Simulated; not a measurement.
## Single-point calculation, with input and output: C₂H₇Si (charge +1)

System: C₂H₇Si, charge +1.
Method: RKS B3LYP-D4/def2-TZVPP.

The geometry comes from this level: PBE0-D4/def2-TZVP.

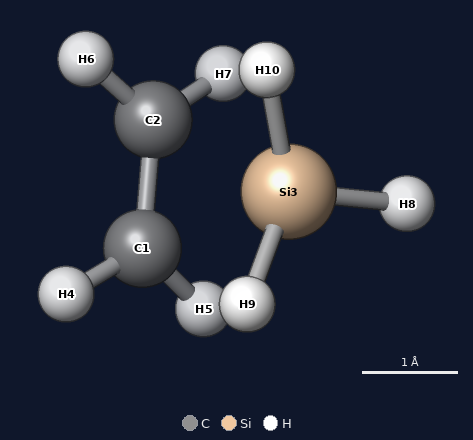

**Figure 1.** The input geometry (ball-and-stick view, seen at a tilt; atoms are numbered from 1 in the order of the input). Bond lengths as drawn: C–C 1.36 Å, C–H 1.09 Å and H–Si 1.47 Å.

### Summary

```csv
quantity,value
outcome,converged
total energy,−10059.1882 eV
mean-field energy,−10058.9718 eV
dispersion energy,−0.2164 eV
SCF solution under orbital rotations,stable
hardware,"2 threads of Intel Xeon, 31 GiB of memory available, shared host"
wall time,1.3 s (CPU time 2.5 s)
peak memory,0.31 GiB
```

### Input file
```yaml
crystal:
  periodic: [false, false, false]
  atoms:
    - {symbol: C, position_ang: [-0.516327, 0.273199, -0.987376]}
    - {symbol: C, position_ang: [-1.127440, -0.151046, 0.149037]}
    - {symbol: Si, position_ang: [1.084241, -0.073844, 0.555465]}
    - {symbol: H, position_ang: [-0.307331, -0.412296, -1.803174]}
    - {symbol: H, position_ang: [-0.317899, 1.329600, -1.161257]}
    - {symbol: H, position_ang: [-1.424617, -1.187905, 0.274418]}
    - {symbol: H, position_ang: [-1.437124, 0.552563, 0.920157]}
    - {symbol: H, position_ang: [1.228896, 1.269174, 1.134330]}
    - {symbol: H, position_ang: [1.965873, -0.413259, -0.576689]}
    - {symbol: H, position_ang: [0.851728, -1.186187, 1.495087]}
basis:
  gaussian: {orbitals: def2-TZVPP}
total_charge: 1
hamiltonian: {xc: {name: B3LYP}, dispersion: d4}
```

Command:
```bash
dft run in.yaml --threads 2 --pin off --events-out ev --progress --plain --max-ram 4352MiB
```

### The program's output
```
Functional definition: B3LYP
  name "B3LYP"
  cite "Stephens, Devlin, Chabalowski & Frisch, J. Phys. Chem. 98, 11623 (1994) doi:10.1021/j100096a001"
  cite "Becke, Phys. Rev. A 38, 3098 (1988) doi:10.1103/PhysRevA.38.3098"
  cite "Lee, Yang & Parr, Phys. Rev. B 37, 785 (1988) doi:10.1103/PhysRevB.37.785"
  cite "Vosko, Wilk & Nusair, Can. J. Phys. 58, 1200 (1980) doi:10.1139/p80-159"
  parameter a0 = 0.2
  parameter ax = 0.72
  parameter ac = 0.81
  exchange = (1 - a0 - ax)*slater_x + ax*b88_x + a0*exact_x
  correlation = (1 - ac)*vwn_rpa_c + ac*lyp_c
1064 factors; their error is unknown
mean field evaluation 1: about -10047.0408 eV, gradient 7.0e1 eV
mean field evaluation 2: about -10034.9951 eV, gradient 9.1e1 eV
mean field evaluation 4: about -10058.9340 eV, gradient 3.7e0 eV
mean field evaluation 8: about -10058.9715 eV, gradient 6.5e-2 eV
mean field -10058.97150597 eV, -369.6603846286 hartree, gradient 2.6e-5 eV, S^2 0.000000; 0 other end points of the search recorded, 0 dependent functions left out
reference -10058.97176541 eV, -369.6603941630 hartree; 16, 16 occupied and 186, 186 virtual orbitals, 1064 factors
Total energy: -10059.18817519 eV, -369.6683470756 hartree
```
